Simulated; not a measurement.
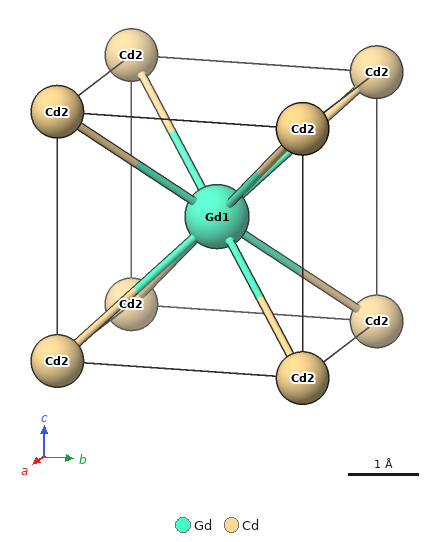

**Figure 1.** The structure as given in the input (ball-and-stick view of the cell of the calculation, seen slightly off an axis; atoms are numbered from 1 in the order of the input). Near neighbours in the crystal (not all of them lie inside the picture): Gd has 8 Cd at 3.21 Å; Cd has 8 Gd at 3.21 Å.

GdCd: single-point calculation

- system: GdCd (Pm-3m, 2 atoms in the cell)
- method: DFT, PBEsol, all-electron PAW with datasets made for the crystal, scalar-relativistic, spin-polarised

The structure derives from a Materials Project entry. Its volume is 0.96 times that of the source entry. It belongs to a series of runs on one base structure; here: volume scaled by 0.96, datasets made for the crystal. Figures and captions count atoms from 1; the log counts them from 0 in places.

### What the program printed
```
settings of this run that can trade accuracy for cost: output.eigenvalues: false. Do not mix this run's numbers with those of runs without the same settings; the input reference describes each key
hamiltonian.pseudopotentials.datasets: crystal makes datasets for this crystal and solves the spheres of its atoms anew in each pass: cutoff 280.0 eV, the density's 1120.0 eV; recipe cd20c58858c0.33, for an error of 0.50 meV an atom under PBE, 1.0 meV for the cell; an energy difference from a run of another recipe may be off by several times the error for the cell, under r2SCAN by more, where some 0.1 meV an atom stays at smaller errors; Cd in spheres of 1.376 Å, 20 of its electrons in bands; Gd in spheres of 1.376 Å, 18 of its electrons in bands
band count auto-derived: 28 (N_el = 38.0; filled up to band 19; 27 by the electrons, moments and atoms)
Engine: dft, x86_64-unknown-linux-gnu
Pseudopotentials: kind: all_electron
Pseudopotential: Gd, paw, valence charge 18, recommended cutoff 280 eV (normal), crystal/all_electron/pbesol/scalar/gaussian/Gd, Koelling and Harmon's equation, gaussian nucleus
Pseudopotential: Cd, paw, valence charge 20, recommended cutoff 280 eV (normal), crystal/all_electron/pbesol/scalar/gaussian/Cd, Koelling and Harmon's equation, gaussian nucleus
Functional definition: PBEsol
  exchange = pbesol_x
  correlation = pbesol_c
a search for the magnetic state begins, with frozen cores and fixed partial waves. It gives no result and prints no iterations
the search for the magnetic state of this step took 11 SCF iterations with frozen cores. It stayed in its first state, in which the spheres begin
Crystal: 2 atoms, lattice volume = 51.014 Å³
Basis set: ecut = 280 eV, 515 PW (Γ), exchange–correlation on 48×48×48 points (8 copies of the dense FFT grid, shifted against one another)
Bands: 28, of which v1, the nominal top of the filled ones, is band 19 counted from 1 (18 counted from 0)
Symmetry: 48 space group operations
Space group: Pm-3m (ITA 221), of the structure as read, at distance tolerance 3.7e-5 Å
Magnetic group: BNS 221.92 (UNI 1594), of the structure as read, at distance tolerance 3.7e-5 Å
k-points: 35 of 512
Non-local potential: Gd, projectors of the file, l = 0: 2, l = 1: 2, l = 2: 1, l = 3: 2
Non-local potential: Cd, projectors of the file, l = 0: 3, l = 1: 2, l = 2: 2
PAW form: soft (Blöchl's): semilocal exchange-correlation on the pseudo side does not see the compensation charge
PAW one-centre angular grid: Gd, 590 points (default); XC on its mesh's 1837 points in the sphere
PAW one-centre angular grid: Cd, 590 points (default); XC on its mesh's 1869 points in the sphere
Initial density: read from a saved state, or passed on in memory by an earlier SCF of this step, an earlier step, the calling program or the single point that the run made first
Starting moments: Σ|m| = 7 μB on 1 of 2 sites; this step starts from the density that it was given
Initial wavefunctions: pseudopotential atomic-orbital guess
Functional: x = pbesol(κ = 0.804, μ = 0.12345679012345678), c = pbesol(β = 0.046)
iter 1 solved again at ethr=6.88e-5 eV; its pass at ethr=1.00e-1 eV (dr2=2.61e-2 eV) is discarded
SCF iter   1: F=—  HF=-458754.847822 eV  |F-HF|=—  |Δ(HF+E_count)|=         —  Δρ=5.81e-3 (↑5.81e-3 ↓3.33e-3)  dr2=1.67e-2  dr2_m=5.58e-3  M=-7.415 μB ∫|m|=7.418 μB  β_m=0.30  ethr=6.88e-5  ⟨swp⟩=4.2  Hψ=11490  notcnv=0
preconditioner: auto → Kerker (q_TF=auto, 2.598 Å⁻¹)  [metal: Δε(μ)=0.051 eV  Ē_g=11.613 eV  σ=0.050 eV  W_gap=0.24  n_scr=18 (ndim 8)  ℏωp=27.5 eV  f_vac=0.000  D(μ)=2.69/eV (n_scr^D=26)]
spin=Collinear: Kerker preconditioning applied to the charge; magnetization (m = ρ↑ − ρ↓) channel mixes plain (no charge-response kernel on spin).
SCF iter   2: F=—  HF=-458754.838235 eV  |F-HF|=—  |Δ(HF+E_count)|=   9.59e-3  Δρ=2.85e-3 (↑2.60e-3 ↓2.85e-3)  dr2=6.01e-3  dr2_m=9.33e-5  M=-7.484 μB ∫|m|=7.487 μB  β_m=0.38  ethr=4.39e-5  ⟨swp⟩=3.1  Hψ=4190  notcnv=0
SCF iter   3: F=—  HF=-458754.836010 eV  |F-HF|=—  |Δ(HF+E_count)|=   2.23e-3  Δρ=1.83e-3 (↑1.37e-3 ↓1.83e-3)  dr2=1.68e-3  dr2_m=9.79e-5  M=-7.470 μB ∫|m|=7.473 μB  β_m=0.62  ethr=1.58e-5  ⟨swp⟩=2.5  Hψ=3774  notcnv=0
SCF iter   4: F=—  HF=-458754.836928 eV  |F-HF|=—  |Δ(HF+E_count)|=   9.17e-4  Δρ=9.81e-4 (↑9.81e-4 ↓5.23e-4)  dr2=1.38e-3  dr2_m=3.41e-5  M=-7.479 μB ∫|m|=7.481 μB  β_m=0.59  ethr=4.43e-6  ⟨swp⟩=3.0  Hψ=3883  notcnv=0
iter 5 solved again at ethr=3.21e-7 eV; its pass at ethr=3.63e-6 eV (dr2=1.22e-4 eV) is discarded
SCF iter   5: F=—  HF=-458754.838738 eV  |F-HF|=—  |Δ(HF+E_count)|=   1.81e-3  Δρ=2.20e-4 (↑2.20e-4 ↓1.97e-4)  dr2=1.16e-4  dr2_m=6.67e-7  M=-7.473 μB ∫|m|=7.476 μB  β_m=0.59  ethr=3.21e-7  ⟨swp⟩=2.4  Hψ=7540  notcnv=0
SCF iter   6: F=—  HF=-458754.838741 eV  |F-HF|=—  |Δ(HF+E_count)|=   3.32e-6  Δρ=1.35e-4 (↑1.22e-4 ↓1.35e-4)  dr2=4.27e-5  dr2_m=3.50e-7  M=-7.471 μB ∫|m|=7.474 μB  β_m=0.79  ethr=3.04e-7  ⟨swp⟩=2.3  Hψ=3349  notcnv=0
SCF iter   7: F=—  HF=-458754.838742 eV  |F-HF|=—  |Δ(HF+E_count)|=   1.76e-7  Δρ=1.46e-4 (↑1.46e-4 ↓3.86e-5)  dr2=1.54e-5  dr2_m=1.95e-6  M=-7.469 μB ∫|m|=7.472 μB  β_m=0.90  ethr=1.12e-7  ⟨swp⟩=3.1  Hψ=3777  notcnv=0
SCF iter   8: F=—  HF=-458754.838739 eV  |F-HF|=—  |Δ(HF+E_count)|=   3.02e-6  Δρ=1.67e-5 (↑1.67e-5 ↓6.42e-6)  dr2=2.25e-7  dr2_m=2.80e-8  M=-7.470 μB ∫|m|=7.473 μB  β_m=0.87  ethr=4.06e-8  ⟨swp⟩=2.7  Hψ=3471  notcnv=0
SCF iter   9: F=-458754.838739 eV  HF=-458754.838739 eV  |F-HF|=5.82e-11  |Δ(HF+E_count)|=   4.37e-8  Δρ=3.82e-6 (↑3.82e-6 ↓2.88e-6)  dr2=1.12e-8  dr2_m=1.84e-9  M=-7.470 μB ∫|m|=7.473 μB  ethr=5.91e-10  ⟨swp⟩=3.5  Hψ=4166  notcnv=0
SCF 1 converged in 9 iterations: F = -458754.838738 eV  dr2 = 1.12e-8
  Residual-converged pass: ⟨swp⟩=3.2  Hψ=3723  notcnv=0  max |occ|·‖R‖ = 5.2e-6 eV (tolerance 5.3e-6 eV)  dr2=1.11e-8  dr2_m=1.86e-9  dr2_onsite=1.74e-8  max |Δocc| = 1.2e-9
  greatest PAW one-centre occupation: 1.000 electrons in one spin orbital (limit 2), on the Cd atom at site 1 (counted from 0), in its partial waves of l = 0
SCF converged after 9 iterations
Magnetization: -7.4697 μB (15.2651 up, 22.7349 down)
Absolute magnetization: 7.4727 μB (∫|ρ↑−ρ↓|)
Spin contamination: 0.0183 ħ² per cell (⟨S²⟩ above its minimum at these occupations)
Per-site moments (μB) at R_I (Å): [(-7.144110513828092, 1.3249061157025956), (-0.03006776807682143, 1.3249061157025956)]
Free energy (F): -458754.838738 eV
Harris-Foulkes:  -458754.838738 eV  (|F-HF|=5.82e-11)
Internal energy: -458754.818760 eV  (E = F + TS)
E sigma→0 (E₀):  -458754.828749 eV
Entropy (-TS):   -0.019978 eV (-9.989 meV/atom)
Past the cutoff: the bands carry plane waves up to 1.75 times it, of which those up to 1.5 times it add -0.000522 eV an atom, each by itself; the spheres take 0.000406 eV an atom off the energy for waves past 1.75 times it
By the cutoff:   a pressure is off by up to 0.007 GPa (1.2 times the spheres' own share and the shells' term, over an atom's volume, and 0.004 GPa: a bound that held against runs at twice the plane waves)
Past the cutoffs: a stress includes 0.0011 GPa for waves and charges beyond them, in addition to the slope of what the spheres take
In the spheres:  the bands' charges fall short by 2.0e-6 e at most (sound up to 1e-3)
Fermi energy:    15.766001 eV
--- Per-component energies (eV) ---
  E_band       = -330.555119
  E_kinetic    = 400.881470
  E_local      = -4128.077831  (includes V_loc(G=0)·N_el)
  E_nonlocal   = -72.176247
  E_hartree    = 2045.682026
  E_xc         = -168.148784
  E_vxc        = -219.222871  (∫ρ·V_xc dr)
  E_paw        = -463351.683691  (= ΣΔE_a)
  E_vpaw       = -12030.730281  (= ΣTr[D̂ρ^β])
  E_ewald      = -5108.703665
  E_smearing   = -0.019978  (= −TS)
  E_closure    = 11627.407963  (closes the sum)
  Σ components = -458754.838738   (vs F -458754.838738, Δ=0.00e0)
  The terms above E_closure are by the made datasets' own strengths, without shells solved beside the bands.
--- Forces (eV/Å), atoms counted from 1 ---
  atom   1  Gd    -0.00000000    -0.00000000    -0.00000000
  atom   2  Cd    -0.00000000     0.00000000     0.00000000
  max |Σ_I F_I| component: 9.86e-31 eV/Å
--- Stress (GPa, compression-positive) ---
        0.280413       0.000000       0.000000
        0.000000       0.280413       0.000000
        0.000000       0.000000       0.280413
  P = ⅓ Tr σ = 0.2804 GPa (2.804 kbar)
settings of this run that can trade accuracy for cost: output.eigenvalues: false. Do not mix this run's numbers with those of runs without the same settings; the input reference describes each key
```

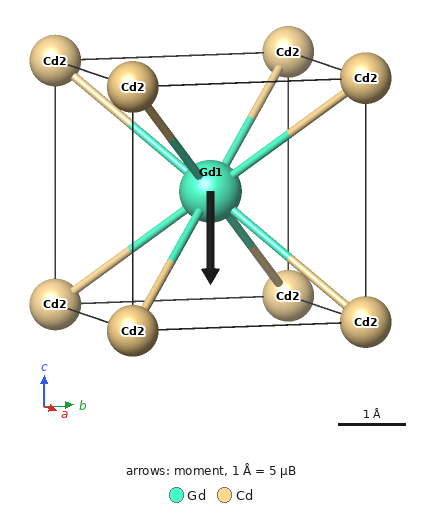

**Figure 2.** Magnetic moments of the sites as black arrows (ball-and-stick view of the cell of the calculation, seen slightly off an axis; atoms are numbered from 1 in the order of the input); small moments hardly show. The run is collinear, so the axis drawn is arbitrary. Site moments: Gd1 (−7.14 μB). They are counted near the atoms and needn't add up to the moment of the cell.

The run was set up as follows.

### The input
```yaml
crystal:
  lattice:
    - [3.7087752851, 0.0, 0.0]
    - [0.0, 3.7087752851, 0.0]
    - [0.0, 0.0, 3.7087752851]
  atoms:
    - { symbol: Gd, position: [0.5, 0.5, 0.5], spin: -7.0 }
    - { symbol: Cd, position: [0.0, 0.0, 0.0] }
magnetization:
  spin_polarized: true
kpoints:
  mp_grid: { grid: [8, 8, 8] }
scf:
  occupations: { method: fermi_dirac, width: 0.05 }
hamiltonian:
  xc: pbesol
  pseudopotentials: { kind: all_electron, datasets: crystal }
output:
  forces: true
  stress: true
  eigenvalues: false
```

Command:
```bash
dft run input.yaml --threads 1 --pin off --max-ram 3072MiB --backend cpu --events-out ev --progress --plain --runs-dir out
```

### Results in brief

```tsv
quantity	value
outcome	converged
space group (tolerance 0.01 Å)	Pm-3m (221)
electrons in bands (core shells apart)	38
free energy	−458754.8387 eV
Fermi energy	15.766 eV
net moment of the cell	−7.47 μB
integrated absolute moment	7.47 μB
pressure	0.28 GPa
largest force (length of the vector)	under 0.001 eV/Å
hardware	1 thread of AMD EPYC (Zen 5), 16 GiB of memory available, shared host
wall time	8.5 s
peak memory	0.74 GiB
```
